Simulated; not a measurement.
# Magnetic transition of GdIn from computed couplings

GdIn in the tetragonal space group P4/mmm; a = 3.830 Å and c = 3.640 Å. Exchange couplings were computed with PBEsol+U (a plane-wave cutoff of 420 eV and 10 × 5 × 10 k-points for the magnetic cell of 4 atoms), with U = 6 eV on Gd f, in the antiferromagnetic state. A classical Heisenberg model with these couplings (pairs out to 10.8 Å, 512 spins in a periodic cell) was then sampled by Monte Carlo. The order parameter is 1 when all spins follow the pattern of the state that the couplings come from.

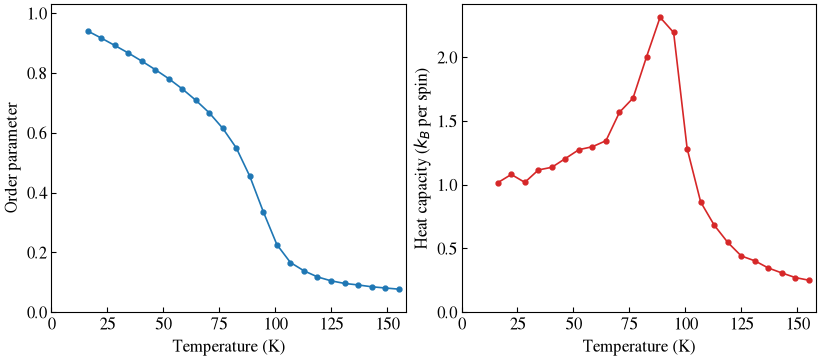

The heat capacity is highest at 89 K, and the order parameter falls through one half at 86 K. Mean-field theory with the same couplings gives 135 K, 52 % more: it leaves out fluctuations, and the small cell moves the peak down by a few per cent too. The heat capacity tends to about 1 k_B per spin at low temperature, as it must for classical spins; real, quantum spins freeze out and it goes to zero. Whether the real crystal orders in this way isn't compared here.

Run time: 17 min on 4 threads of Arm Neoverse V1, shared host (SCF, exchange couplings and bands, from a saved state, PBEsol+U, spin-polarised, GdIn, 4 atoms, k-mesh 10×5×10, cutoff 420 eV). The earlier runs whose files it reads are not counted.
